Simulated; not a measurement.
# How the atoms sit in CsLuS₂

CsLuS₂ in the trigonal space group R3̄m, with a = 3.951 Å and c = 23.722 Å. Cell and atoms were relaxed with PBEsol.

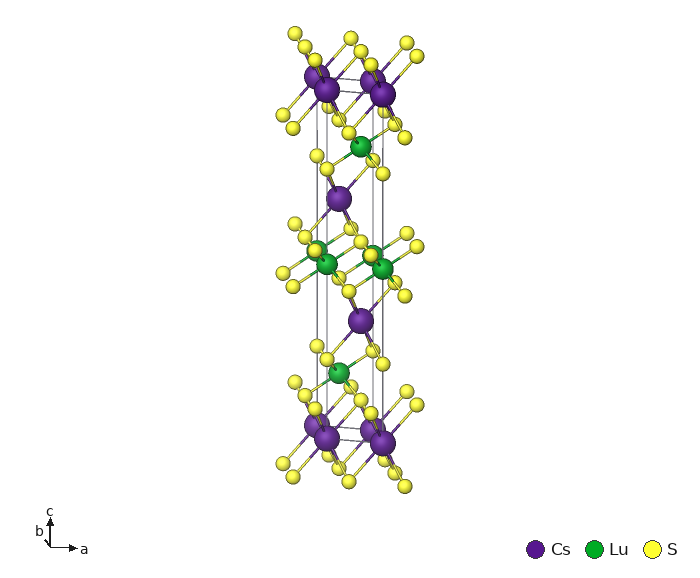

Thin lines mark the conventional cell. Atoms beyond the cell are drawn where they complete the neighbours of those inside.

Each Cs has six S neighbours, 3.40 Å away. Around each Lu lie six S, at the corners of an octahedron, 2.69 Å away. The LuS₆ octahedra share edges with one another. Each S is bound to three Cs and three Lu. The bonds link all atoms into one three-dimensional net.

With 3 formula units in a cell of 320.7 Å³ the density is 5.78 g/cm³. The structure is taken as given: this run doesn't tell whether it is the form that the compound takes at room conditions.

Measured cost: 25 s on 2 threads of Arm Neoverse V2, shared host (cell relaxation, PBEsol, CsLuS2, 4 atoms, k-mesh 8×8×8, cutoff 420 eV).
